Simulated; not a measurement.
# Relaxation around Lu on the Li site in LiLuF₄

Lu on the Li site in LiLuF₄, a crystal with space group C2/c: neutral, in a supercell of 48 atoms. The atoms were relaxed with LDA.

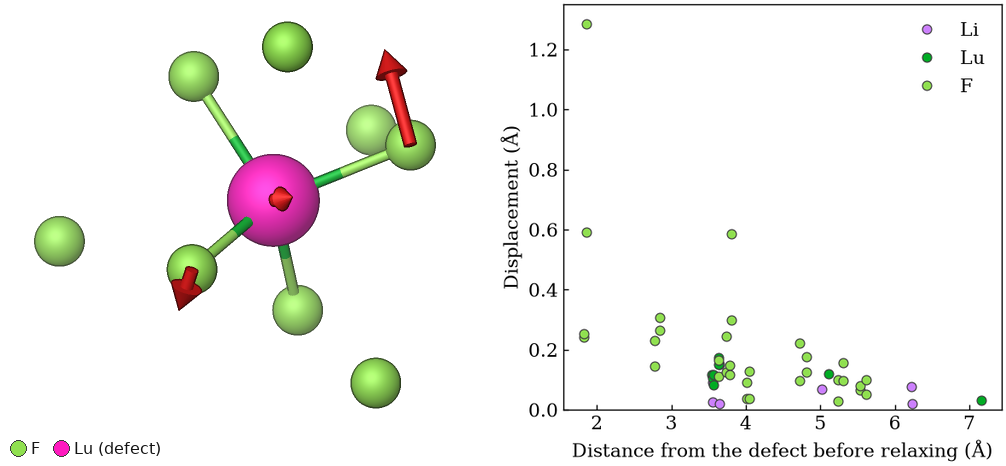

Left: the surroundings of the defect before relaxing, with arrows that show the displacements. Right: how far each other atom moves.

The nearest neighbours of the Lu atom are four F. Their distance from it grows from 1.84 to 2.15 Å on average. Most of their motion is sideways: the closest two of them approach each other from 2.86 to 2.43 Å. Lu itself leaves the site's centre by 0.38 Å. The largest displacement of another atom is 1.29 Å; beyond 3.5 Å, half the shortest distance between a defect and its periodic image, no atom moves by more than 0.59 Å.

Measured cost: 52 s on 4 threads of Arm Neoverse V2, shared host (relaxation of atoms, LDA, Li7Lu9F32, 48 atoms, k-mesh 1×1×1, cutoff 420 eV).
